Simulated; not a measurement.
Single-point calculation, with input and output: GeWAs

System: GeWAs (C2/m, 6 atoms in the cell).
Method: DFT, PBEsol, plane waves, PAW, no spin polarisation.

The structure derives from a Materials Project entry. Figures and captions count atoms from 1; the log counts them from 0 in places.

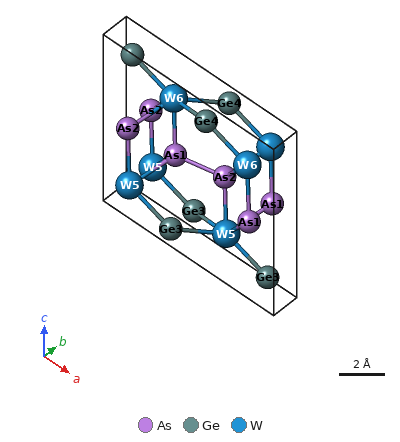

Figure 1. The structure as given in the input (ball-and-stick view of the cell 2 times as large as that of the calculation, set on its symmetry axes, seen slightly off an axis; atoms are numbered from 1 in the order of the input).

Input:
```yaml
crystal:
  lattice:
    - [4.6570363638, -1.6594741296, 0.0]
    - [4.6570363638, 1.6594741296, 0.0]
    - [-3.8706953023, 0.0, 6.6809335218]
  atoms:
    - { symbol: As, position: [0.855752, 0.855752, 0.465637] }
    - { symbol: As, position: [0.144248, 0.144248, 0.534363] }
    - { symbol: Ge, position: [0.396276, 0.396276, 0.104391] }
    - { symbol: Ge, position: [0.603724, 0.603724, 0.895609] }
    - { symbol: W, position: [0.154307, 0.154307, 0.199882] }
    - { symbol: W, position: [0.845693, 0.845693, 0.800118] }
basis:
  ecutwfc: 420
  ecutrho_ratio: 4
kpoints:
  mp_grid: { grid: [7, 7, 3] }
hamiltonian:
  xc: pbesol
scf:
  occupations: { method: gaussian, width: 0.05 }
  n_extra_bands: 4
output:
  forces: true
  stress: true
```

Hardware: 4 threads of AMD EPYC (Zen 5), 128 GiB of memory available, shared host.

Command:
```bash
dft run input.yaml --threads 4 --pin off --max-ram 8192MiB --backend cpu --events-out ev --progress --plain --runs-dir out
```

Output:
```
scf.n_extra_bands = 4 over 43 filled bands (N_el = 86.0): the run solves 47 bands
Engine: dft, x86_64-unknown-linux-gnu
Pseudopotentials: kind: paw
Pseudopotential: As, paw, valence charge 15, recommended cutoff 420 eV (normal), As.paw
Pseudopotential: Ge, paw, valence charge 14, recommended cutoff 420 eV (normal), Ge.paw
Pseudopotential: W, paw, valence charge 14, recommended cutoff 420 eV (normal), W.paw
Functional definition: PBEsol
  exchange = pbesol_x
  correlation = pbesol_c
Crystal: 6 atoms, lattice volume = 103.264 Å³
Basis set: ecut = 420 eV, 2025 PW (Γ), exchange–correlation on 72×72×108 points (8 copies of the dense FFT grid, shifted against one another)
Bands: 47, of which v1, the nominal top of the filled ones, is band 43 counted from 1 (42 counted from 0)
Symmetry: 4 space group operations
Space group: C2/m (ITA 12), of the structure as read, at distance tolerance 4.7e-5 Å
k-points: 44 of 147
Non-local potential: As, projectors of the file, l = 0: 2, l = 1: 2, l = 2: 3, l = 3: 1
Non-local potential: Ge, projectors of the file, l = 0: 2, l = 1: 2, l = 2: 3, l = 3: 1
Non-local potential: W, projectors of the file, l = 0: 3, l = 1: 2, l = 2: 2, l = 3: 1
PAW form: soft (Blöchl's): semilocal exchange-correlation on the pseudo side does not see the compensation charge
PAW frozen core: As, regenerated for the run's functional, and the local potential with it (the file was generated under x = pbe(κ = 0.804, μ = 0.2195149727645171), c = pbe(β = 0.06672455060314922))
PAW frozen core: Ge, regenerated for the run's functional, and the local potential with it (the file was generated under x = pbe(κ = 0.804, μ = 0.2195149727645171), c = pbe(β = 0.06672455060314922))
PAW frozen core: W, regenerated for the run's functional, and the local potential with it (the file was generated under x = pbe(κ = 0.804, μ = 0.2195149727645171), c = pbe(β = 0.06672455060314922))
PAW one-centre angular grid: As, 590 points (default); XC on 64 Gauss nodes
PAW one-centre angular grid: Ge, 590 points (default); XC on 64 Gauss nodes
PAW one-centre angular grid: W, 590 points (default); XC on 64 Gauss nodes
Initial density: superposition of atomic densities (neutral atoms: chi_scale 0, normalization atom), corrected by the library's trained network
Initial wavefunctions: pseudopotential atomic-orbital guess
Functional: x = pbesol(κ = 0.804, μ = 0.12345679012345678), c = pbesol(β = 0.046)
SCF iter   1: F=—  HF=-38646.637784 eV  |F-HF|=—  |Δ(HF+E_count)|=         —  Δρ=6.92e-3  dr2=3.14e-2  ethr=1.77e-3  ⟨swp⟩=5.8  Hψ=8613  notcnv=0
preconditioner: auto → Resta (q_TF=auto, 2.646 Å⁻¹)  ε∞=4.3  [insulator: Δε(μ)=0.112 eV  Ē_g=14.138 eV  σ=0.050 eV  W_gap=0.89  n_scr=30 (ndim 8)  ℏωp=25.8 eV  f_vac=0.000  D(μ)=0.23/eV (n_scr^D=0)  ε∞_Penn≈4.3]
SCF iter   2: F=—  HF=-38646.631824 eV  |F-HF|=—  |Δ(HF+E_count)|=   5.96e-3  Δρ=3.67e-3  dr2=8.87e-3  ethr=3.66e-5  ⟨swp⟩=2.2  Hψ=4436  notcnv=0
SCF iter   3: F=—  HF=-38646.630697 eV  |F-HF|=—  |Δ(HF+E_count)|=   1.13e-3  Δρ=6.31e-4  dr2=3.09e-4  ethr=1.03e-5  ⟨swp⟩=2.0  Hψ=2657  notcnv=0
SCF iter   4: F=—  HF=-38646.630523 eV  |F-HF|=—  |Δ(HF+E_count)|=   1.74e-4  Δρ=2.12e-4  dr2=3.54e-5  ethr=3.59e-7  ⟨swp⟩=2.0  Hψ=3607  notcnv=0
SCF iter   5: F=—  HF=-38646.630572 eV  |F-HF|=—  |Δ(HF+E_count)|=   4.93e-5  Δρ=5.03e-5  dr2=2.84e-6  ethr=4.11e-8  ⟨swp⟩=2.0  Hψ=3160  notcnv=0
SCF iter   6: F=—  HF=-38646.630572 eV  |F-HF|=—  |Δ(HF+E_count)|=   1.92e-7  Δρ=1.66e-5  dr2=2.98e-7  ethr=3.30e-9  ⟨swp⟩=2.0  Hψ=3607  notcnv=0
SCF iter   7: F=-38646.630572 eV  HF=-38646.630572 eV  |F-HF|=1.45e-8  |Δ(HF+E_count)|=   7.55e-8  Δρ=6.43e-6  dr2=4.25e-8  ethr=1.20e-10  ⟨swp⟩=4.0  Hψ=7546  notcnv=0
SCF 1 converged in 7 iterations: F = -38646.630572 eV  dr2 = 4.25e-8
  greatest PAW one-centre occupation: 1.000 electrons in one spin orbital (limit 2), on the W atom at site 5 (counted from 0), in its partial waves of l = 0
SCF converged after 7 iterations
Free energy (F): -38646.630572 eV
Harris-Foulkes:  -38646.630572 eV  (|F-HF|=1.45e-8)
Internal energy: -38646.630261 eV  (E = F + TS)
E sigma→0 (E₀):  -38646.630417 eV
Entropy (-TS):   -0.000311 eV (-0.052 meV/atom)
Fermi energy:    15.096243 eV
--- Per-component energies (eV) ---
  E_band       = -785.893783
  E_kinetic    = 1331.976165
  E_local      = -8523.045845  (includes V_loc(G=0)·N_el)
  E_nonlocal   = -487.381345
  E_hartree    = 4041.164316
  E_xc         = -838.896022
  E_vxc        = -766.969697  (∫ρ·V_xc dr)
  E_paw        = -24418.877484  (= ΣΔE_a)
  E_vpaw       = -422.809073  (= ΣTr[D̂ρ^β])
  E_aug_tail   = 0.000497  (compensation charges beyond the density's cutoff)
  E_ewald      = -9755.782857
  E_core_change = 4.212314  (= ΣΔE_core)
  E_smearing   = -0.000311  (= −TS)
  E_closure    = 0.000000  (closes the sum)
  Σ components = -38646.630572   (vs F -38646.630572, Δ=0.00e0)
--- Forces (eV/Å), atoms counted from 1 ---
  atom   1  As    -0.07143988     0.00000000    -0.05266187
  atom   2  As     0.07143988     0.00000000     0.05266187
  atom   3  Ge     0.04662738     0.00000000    -0.10734268
  atom   4  Ge    -0.04662738     0.00000000     0.10734268
  atom   5  W     -0.04154150     0.00000000     0.05834082
  atom   6  W      0.04154150     0.00000000    -0.05834082
  max |Σ_I F_I| component: 1.39e-17 eV/Å
--- Stress (GPa, compression-positive) ---
       -5.468761       0.000000      -0.012287
        0.000000      -6.196072       0.000000
       -0.012286       0.000000      -6.178970
  P = ⅓ Tr σ = -5.9479 GPa (-59.479 kbar)
```

Key numbers:

- outcome: converged
- space group (tolerance 0.01 Å): C2/m (12)
- electrons treated: 86
- free energy: −38646.6306 eV
- Fermi energy: 15.096 eV
- pressure: −5.95 GPa
- largest force (length of the vector): 0.117 eV/Å
- wall time: 1 s (CPU time 3.5 s)
- peak memory: 0.64 GiB

Settings chosen away from the usual ones: scf.n_extra_bands = 4, kpoints.mp_grid.grid = [7, 7, 3]. These settings are looser than, or depart from, a standard set-up, so the numbers are not reference values for this system. Spin–orbit coupling is left out, which matters for W.
